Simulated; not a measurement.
Single-point calculation of SnH$_{3}$O$_{2}$ (charge −1)

SnH$_{3}$O$_{2}$, charge −1, SMILES [O-][SnH2][OH], computed with RKS B3LYP-D4/def2-TZVPPD.

The geometry is a minimum found at another level. The geometry comes from this level: PBE0-D4/def2-TZVPD.

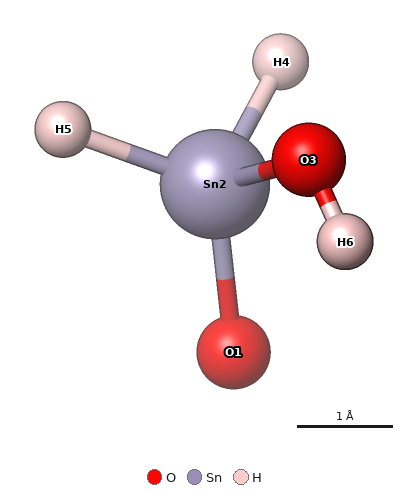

*The input geometry (ball-and-stick view, seen at a tilt; atoms are numbered from 1 in the order of the input). Sticks mark near contacts.*

### Summary

| quantity | value |
| --- | --- |
| outcome | converged |
| total energy | −9979.6345 eV |
| mean-field energy | −9979.4446 eV |
| dispersion energy | −0.1900 eV |
| SCF solution under orbital rotations | stable |
| hardware | 2 threads of Arm Neoverse V2, 23 GiB of memory available, shared host |
| wall time | 3.5 s (CPU time 6.8 s) |
| peak memory | 0.38 GiB |

### The input
```yaml
crystal:
  periodic: [false, false, false]
  atoms:
    - {symbol: O, position_ang: [-1.737982, -0.084028, 0.992651]}
    - {symbol: Sn, position_ang: [-0.393755, 0.153712, -0.289190]}
    - {symbol: O, position_ang: [1.407252, -0.369818, 0.500421]}
    - {symbol: H, position_ang: [-0.426676, -0.831502, -1.739474]}
    - {symbol: H, position_ang: [-0.052715, 1.774861, -0.864125]}
    - {symbol: H, position_ang: [1.203886, -0.643234, 1.399707]}
basis:
  gaussian: {orbitals: "def2-TZVPPD.json"}
total_charge: -1
hamiltonian: {xc: {name: B3LYP}, dispersion: d4}
```

Launch command:
```bash
dft run in.yaml --threads 2 --pin off --events-out ev --progress --plain --max-ram 4352MiB
```

### The program's output
```
Functional definition: B3LYP
  name "B3LYP"
  cite "Stephens, Devlin, Chabalowski & Frisch, J. Phys. Chem. 98, 11623 (1994) doi:10.1021/j100096a001"
  cite "Becke, Phys. Rev. A 38, 3098 (1988) doi:10.1103/PhysRevA.38.3098"
  cite "Lee, Yang & Parr, Phys. Rev. B 37, 785 (1988) doi:10.1103/PhysRevB.37.785"
  cite "Vosko, Wilk & Nusair, Can. J. Phys. 58, 1200 (1980) doi:10.1139/p80-159"
  parameter a0 = 0.2
  parameter ax = 0.72
  parameter ac = 0.81
  exchange = (1 - a0 - ax)*slater_x + ax*b88_x + a0*exact_x
  correlation = (1 - ac)*vwn_rpa_c + ac*lyp_c
1009 factors; their error is unknown
mean field evaluation 1: about -9975.4440 eV, gradient 4.6e1 eV
mean field evaluation 2: about -9927.6674 eV, gradient 1.5e2 eV
mean field evaluation 4: about -9979.2078 eV, gradient 1.0e1 eV
mean field evaluation 8: about -9979.3813 eV, gradient 2.4e-1 eV
mean field evaluation 16: about -9979.4443 eV, gradient 4.0e-5 eV
mean field -9979.44430475 eV, -366.7378138894 hartree, gradient 4.0e-5 eV, S^2 0.000000; 0 other end points of the search recorded, 0 dependent functions left out
reference -9979.44456831 eV, -366.7378235748 hartree; 21, 21 occupied and 166, 166 virtual orbitals, 1009 factors
Total energy: -9979.63454649 eV, -366.7448051441 hartree
```
